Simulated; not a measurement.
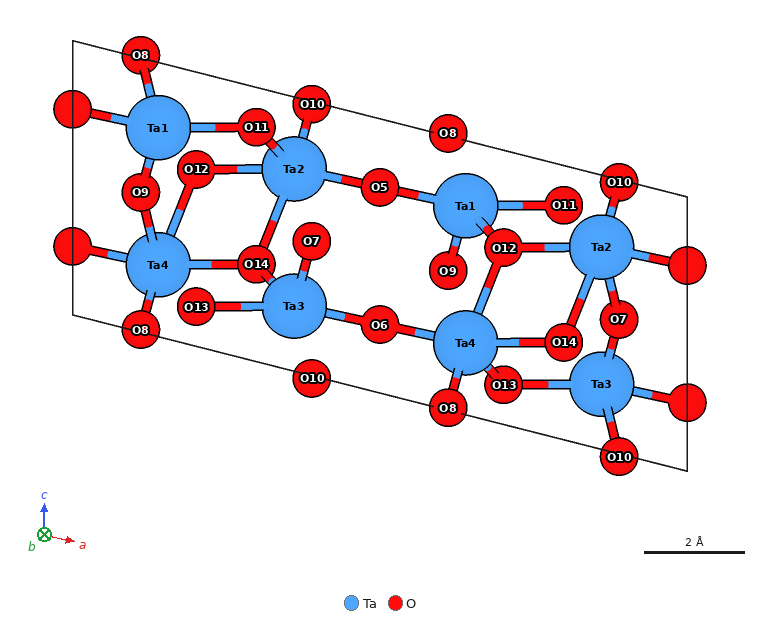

The input geometry (ball-and-stick view of the cell 2 times as large as that of the calculation, set on its symmetry axes, along the b axis; atoms are numbered from 1 in the order of the input). An atom can appear more than once, as a periodic image.

**Single-point calculation of Ta2O5**

The run: single-point calculation of Ta2O5 (C2/c, 14 atoms in the cell). Method and program: DFT LDA, scalar-relativistic, plane waves, PAW, no spin polarisation.

The structure derives from an entry of the Crystallography Open Database. Figures and captions count atoms from 1; the log counts them from 0 in places.

The program's output:
```
Engine: dft, x86_64-unknown-linux-gnu
Pseudopotentials: kind: paw
Pseudopotential: Ta, paw, valence charge 13, recommended cutoff 420 eV (normal), Ta.paw
Pseudopotential: O, paw, valence charge 6, recommended cutoff 420 eV (normal), O.paw
Functional definition: SPW92
  exchange = slater_x
  correlation = pw_c
Crystal: 14 atoms, lattice volume = 166.223 Å³
Basis set: ecut = 420 eV, 3249 PW (Γ)
Bands: 70, of which v1, the nominal top of the filled ones, is band 56 counted from 1 (55 counted from 0)
Symmetry: 4 space group operations
Space group: C2/c (ITA 15), of the structure as read, at distance tolerance 5.5e-5 Å
k-points: 24 of 64
Non-local potential: Ta, projectors of the file, l = 0: 3, l = 1: 2, l = 2: 2, l = 3: 1
Non-local potential: O, projectors of the file, l = 0: 2, l = 1: 2, l = 2: 1
PAW form: soft (Blöchl's): semilocal exchange-correlation on the pseudo side does not see the compensation charge
PAW frozen core: Ta, regenerated for the run's functional, and the local potential with it (the file was generated under x = pbe(κ = 0.804, μ = 0.2195149727645171), c = pbe(β = 0.06672455060314922))
PAW frozen core: O, regenerated for the run's functional, and the local potential with it (the file was generated under x = pbe(κ = 0.804, μ = 0.2195149727645171), c = pbe(β = 0.06672455060314922))
PAW one-centre angular grid: Ta, 590 points (default); XC on 64 Gauss nodes
PAW one-centre angular grid: O, 110 points (default); XC on 64 Gauss nodes
Initial density: superposition of atomic densities (neutral atoms: chi_scale 0, normalization atom), corrected by the library's trained network
Initial wavefunctions: pseudopotential atomic-orbital guess
Functional: x = slater, c = lda
SCF iter   1: F=—  HF=-44296.176392 eV  |F-HF|=—  |Δ(HF+E_count)|=         —  Δρ=2.04e-2  dr2=6.50e-1  ethr=1.77e-3  ⟨swp⟩=5.5  Hψ=6673  notcnv=0
preconditioner: auto → Resta (q_TF=auto, 2.555 Å⁻¹)  ε∞=5.8  [insulator: Δε(μ)=3.313 eV  Ē_g=11.788 eV  σ=0.100 eV  W_gap=1.00  n_scr=40 (ndim 8)  ℏωp=25.8 eV  f_vac=0.049  D(μ)=0.00/eV (n_scr^D=0)  ε∞_Penn≈5.8]
SCF iter   2: F=—  HF=-44296.033979 eV  |F-HF|=—  |Δ(HF+E_count)|=   1.42e-1  Δρ=6.38e-3  dr2=2.96e-2  ethr=5.80e-4  ⟨swp⟩=2.0  Hψ=2829  notcnv=0  defer=171
SCF iter   3: F=—  HF=-44296.026719 eV  |F-HF|=—  |Δ(HF+E_count)|=   7.26e-3  Δρ=2.57e-3  dr2=5.34e-3  ethr=2.65e-5  ⟨swp⟩=2.0  Hψ=2406  notcnv=0  defer=51
automatic band count: iteration 3 solves 65 bands in place of 70: the levels show a gap, and the empty bands left out lie too high to hold charge; the band table lists the bands solved (type scf.n_extra_bands for more)
SCF iter   4: F=—  HF=-44296.025485 eV  |F-HF|=—  |Δ(HF+E_count)|=   1.23e-3  Δρ=7.98e-4  dr2=9.68e-4  ethr=4.77e-6  ⟨swp⟩=2.5  Hψ=2512  notcnv=0  defer=51
SCF iter   5: F=—  HF=-44296.025309 eV  |F-HF|=—  |Δ(HF+E_count)|=   1.76e-4  Δρ=1.87e-4  dr2=6.28e-5  ethr=8.65e-7  ⟨swp⟩=2.0  Hψ=2261  notcnv=0  defer=51
SCF iter   6: F=—  HF=-44296.025442 eV  |F-HF|=—  |Δ(HF+E_count)|=   1.33e-4  Δρ=6.68e-5  dr2=1.18e-5  ethr=5.61e-8  ⟨swp⟩=2.0  Hψ=2414  notcnv=0  defer=51
SCF iter   7: F=—  HF=-44296.025441 eV  |F-HF|=—  |Δ(HF+E_count)|=   6.84e-7  Δρ=2.53e-5  dr2=1.49e-6  ethr=1.05e-8  ⟨swp⟩=2.0  Hψ=2141  notcnv=0  defer=51
SCF iter   8: F=—  HF=-44296.025441 eV  |F-HF|=—  |Δ(HF+E_count)|=   6.21e-8  Δρ=2.68e-5  dr2=1.02e-6  ethr=1.33e-9  ⟨swp⟩=2.0  Hψ=2463  notcnv=0  defer=51
SCF iter   9: F=-44296.025441 eV  HF=-44296.025441 eV  |F-HF|=1.26e-8  |Δ(HF+E_count)|=   1.96e-7  Δρ=4.10e-6  dr2=2.59e-8  ethr=8.93e-11  ⟨swp⟩=7.6  Hψ=6889  notcnv=0
SCF 1 converged in 9 iterations: F = -44296.025441 eV  dr2 = 2.59e-8
  greatest PAW one-centre occupation: 1.000 electrons in one spin orbital (limit 2), on the Ta atom at site 3 (counted from 0), in its partial waves of l = 0
```

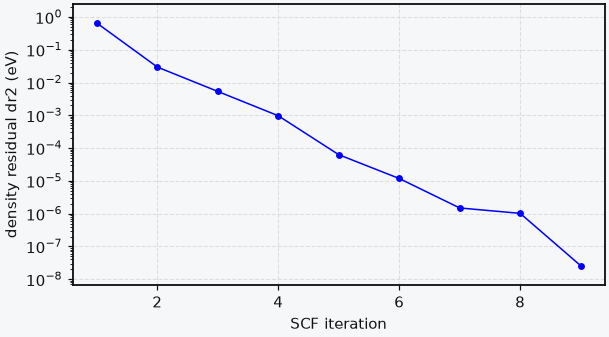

Convergence of the self-consistent field: density residual dr2 against the SCF iteration. The residual falls at every step.

```
SCF converged after 9 iterations
Free energy (F): -44296.025441 eV
Harris-Foulkes:  -44296.025441 eV  (|F-HF|=1.26e-8)
Internal energy: -44296.025441 eV  (E = F + TS)
E sigma→0 (E₀):  -44296.025441 eV
Fermi energy:    10.286676 eV
--- Per-component energies (eV) ---
  E_band       = -880.276769
  E_kinetic    = 3210.721175
  E_local      = -7115.053419  (includes V_loc(G=0)·N_el)
  E_nonlocal   = 590.211167
  E_hartree    = 2513.076696
  E_xc         = -1587.690275
  E_vxc        = -1742.199135  (∫ρ·V_xc dr)
  E_paw        = -34075.471770  (= ΣΔE_a)
  E_vpaw       = -850.134414  (= ΣTr[D̂ρ^β])
  E_aug_tail   = 0.025761  (compensation charges beyond the density's cutoff)
  E_ewald      = -7833.849601
  E_core_change = 2.004826  (= ΣΔE_core)
  E_smearing   = -0.000000  (= −TS)
  E_closure    = 0.000000  (closes the sum)
  Σ components = -44296.025441   (vs F -44296.025441, Δ=0.00e0)
--- Forces (eV/Å), atoms counted from 1 ---
  atom   1  Ta     0.31933980    -3.56528671     5.37760616
  atom   2  Ta    -0.31933980    -3.56528671    -5.37760616
  atom   3  Ta    -0.31933980     3.56528671    -5.37760616
  atom   4  Ta     0.31933980     3.56528671     5.37760616
  atom   5  O      0.00000000     0.25993589     0.00000000
  atom   6  O      0.00000000    -0.25993589     0.00000000
  atom   7  O     -0.12563611    -3.94437076     5.57630164
  atom   8  O      0.12563611    -3.94437076    -5.57630164
  atom   9  O      0.12563611     3.94437076    -5.57630164
  atom  10  O     -0.12563611     3.94437076     5.57630164
  atom  11  O     -1.00056895    -0.51321434     0.60103665
  atom  12  O      1.00056895    -0.51321434    -0.60103665
  atom  13  O      1.00056895     0.51321434    -0.60103665
  atom  14  O     -1.00056895     0.51321434     0.60103665
  max |Σ_I F_I| component: 1.78e-15 eV/Å
--- Stress (GPa, compression-positive) ---
       -4.630212       0.000000       2.760055
        0.000000      12.136192       0.000000
        2.760055       0.000000      26.462608
  P = ⅓ Tr σ = 11.3229 GPa (113.229 kbar)
--- Band table (eV; the first three rows and the last of 24) ---
  k-point 0: bands = ["-58.2542", "-58.2474", "-58.2471", "-58.2470", "-25.4729", "-25.4260", "-25.4232", "-25.4143", "-25.0248", "-24.9732", "-24.9106", "-24.8926", "-24.8747", "-24.8621", "-24.8197", "-24.7889", "-9.1977", "-8.3805", "-8.0989", "-7.9858", "-7.5773", "-7.5534", "-7.2196", "-7.0350", "-7.0195", "-6.9339", "2.7302", "3.2838", "3.3698", "3.4399", "3.5510", "3.8719", "3.9191", "4.0173", "4.4152", "4.4797", "4.7551", "4.9515", "5.1072", "6.0456", "6.1589", "6.1654", "6.5127", "6.5634", "6.6344", "6.6430", "6.7238", "6.8767", "6.9774", "7.1861", "7.2050", "7.5727", "7.7136", "7.9354", "8.0177", "8.4961", "12.3441", "12.6113", "13.1686", "13.2592", "13.5498", "13.8931", "13.9057", "14.0596", "14.2587"]
  k-point 1: bands = ["-58.2534", "-58.2489", "-58.2471", "-58.2463", "-25.4621", "-25.4295", "-25.4169", "-25.4096", "-25.0193", "-24.9841", "-24.9131", "-24.9011", "-24.8781", "-24.8686", "-24.8131", "-24.7919", "-8.9882", "-8.2127", "-8.0417", "-7.8710", "-7.7358", "-7.5661", "-7.3254", "-7.1709", "-7.1707", "-7.0614", "2.9799", "3.2683", "3.4742", "3.5446", "3.6262", "4.1004", "4.2251", "4.3153", "4.4147", "4.5386", "4.6859", "4.8369", "5.3958", "5.6049", "5.7030", "5.8998", "6.0556", "6.2354", "6.2647", "6.6678", "6.8157", "6.8954", "7.0233", "7.3717", "7.3966", "7.6601", "7.7880", "7.8854", "7.9254", "8.4192", "12.4686", "12.5859", "13.1354", "13.2021", "13.5673", "13.6075", "13.9923", "14.3972", "14.8336"]
  k-point 2: bands = ["-58.2513", "-58.2513", "-58.2465", "-58.2465", "-25.4417", "-25.4417", "-25.4079", "-25.4079", "-25.0044", "-25.0044", "-24.9126", "-24.9126", "-24.8783", "-24.8783", "-24.8009", "-24.8009", "-8.4597", "-8.4597", "-7.8255", "-7.8255", "-7.6430", "-7.6430", "-7.4667", "-7.4667", "-7.2468", "-7.2468", "3.4206", "3.4206", "3.5235", "3.5235", "3.8882", "3.8882", "4.3705", "4.3705", "4.6080", "4.6080", "5.0957", "5.0957", "5.4000", "5.4000", "5.4999", "5.4999", "5.6862", "5.6862", "6.2841", "6.2841", "6.6922", "6.6922", "7.2361", "7.2361", "7.6261", "7.6261", "7.8766", "7.8766", "8.1377", "8.1377", "12.7073", "12.7073", "12.9624", "12.9624", "13.6016", "13.6016", "14.6236", "14.6236", "14.8979"]
  k-point 23: bands = ["-58.2506", "-58.2506", "-58.2473", "-58.2473", "-25.4434", "-25.4434", "-25.4069", "-25.4069", "-24.9616", "-24.9616", "-24.9070", "-24.9070", "-24.8840", "-24.8840", "-24.8446", "-24.8446", "-8.2811", "-8.2811", "-7.8716", "-7.8716", "-7.7522", "-7.7522", "-7.4797", "-7.4797", "-7.2755", "-7.2755", "3.4396", "3.4396", "3.5859", "3.5859", "3.9420", "3.9420", "4.3471", "4.3471", "4.5178", "4.5178", "4.9740", "4.9740", "5.2026", "5.2026", "5.6850", "5.6850", "6.1076", "6.1076", "6.3323", "6.3323", "6.5996", "6.5996", "7.1403", "7.1403", "7.5390", "7.5390", "7.7655", "7.7655", "8.1419", "8.1419", "12.2957", "12.2957", "13.4702", "13.4702", "13.7677", "13.7677", "14.4646", "14.4646", "15.0486"]
```

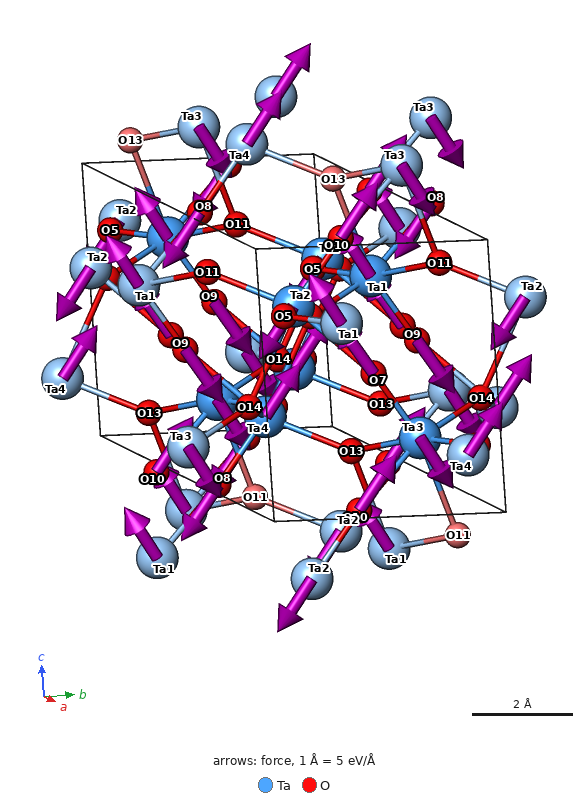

Forces on the atoms as pink arrows (ball-and-stick view of the cell 2 times as large as that of the calculation, set on its symmetry axes, seen slightly off an axis; neighbours outside the cell are drawn fainter; atoms are numbered from 1 in the order of the input); the smallest are left out. The largest act on O7, O8, O9, O10 (6.83 eV/Å); all 4 Ta atoms (6.46 eV/Å). The geometry is not a stationary point of this energy.

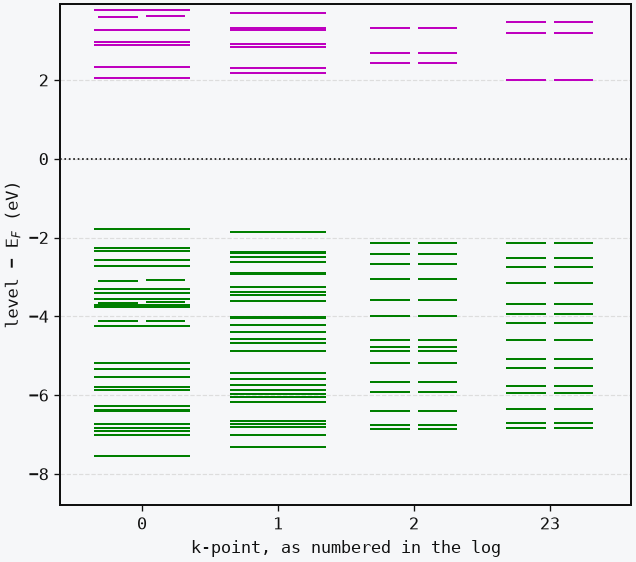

Kohn–Sham levels near the Fermi level (dotted) at the few k-points that the log prints; levels within 0.02 eV of each other stand side by side. Among these points the highest filled and lowest empty levels are 3.80 eV apart; the gap on the full mesh, 3.58 eV, has an edge at a point that isn't printed.

This output came from the following input.

The input:
```yaml
crystal:
  lattice:
    - [6.39265, -2.42685, 0.0]
    - [6.39265, 2.42685, 0.0]
    - [-1.36195, 0.0, 5.35719]
  atoms:
    - { symbol: Ta, position: [0.8925, 0.3865, 0.7623] }
    - { symbol: Ta, position: [0.6135, 0.1075, 0.7377] }
    - { symbol: Ta, position: [0.1075, 0.6135, 0.2377] }
    - { symbol: Ta, position: [0.3865, 0.8925, 0.2623] }
    - { symbol: O, position: [0.898, 0.102, 0.75] }
    - { symbol: O, position: [0.102, 0.898, 0.25] }
    - { symbol: O, position: [0.338, 0.44, 0.49] }
    - { symbol: O, position: [0.56, 0.662, 0.01] }
    - { symbol: O, position: [0.662, 0.56, 0.51] }
    - { symbol: O, position: [0.44, 0.338, 0.99] }
    - { symbol: O, position: [0.868, 0.73, 0.855] }
    - { symbol: O, position: [0.27, 0.132, 0.645] }
    - { symbol: O, position: [0.132, 0.27, 0.145] }
    - { symbol: O, position: [0.73, 0.868, 0.355] }
basis:
  ecutwfc: 420
kpoints:
  mp_grid: { grid: [4, 4, 4] }
hamiltonian:
  xc: lda
scf:
  occupations: { method: gaussian, width: 0.1 }
output:
  forces: true
  stress: true
  eigenvalues: true
```

Launched with:
```bash
dft run input.yaml --threads 4 --pin off --max-ram 12288MiB --backend cpu --events-out ev --progress --plain --runs-dir out
```

Key numbers:

| quantity | value |
| --- | --- |
| outcome | converged |
| space group (tolerance 0.01 Å) | C2/c (15) |
| electrons treated | 112 |
| free energy | −44296.0254 eV |
| Fermi energy | 10.287 eV |
| gap on the k-point mesh | 3.58 eV |
| pressure | 11.32 GPa |
| largest force (length of the vector) | 6.831 eV/Å |
| hardware | 4 threads of Intel Xeon @ 2.50GHz (Skylake/Cascade Lake), 189 GiB of memory available, shared host |
| wall time | 10 s (CPU time 36 s) |
| peak memory | 0.69 GiB |

Spin–orbit coupling is left out, which matters for Ta.
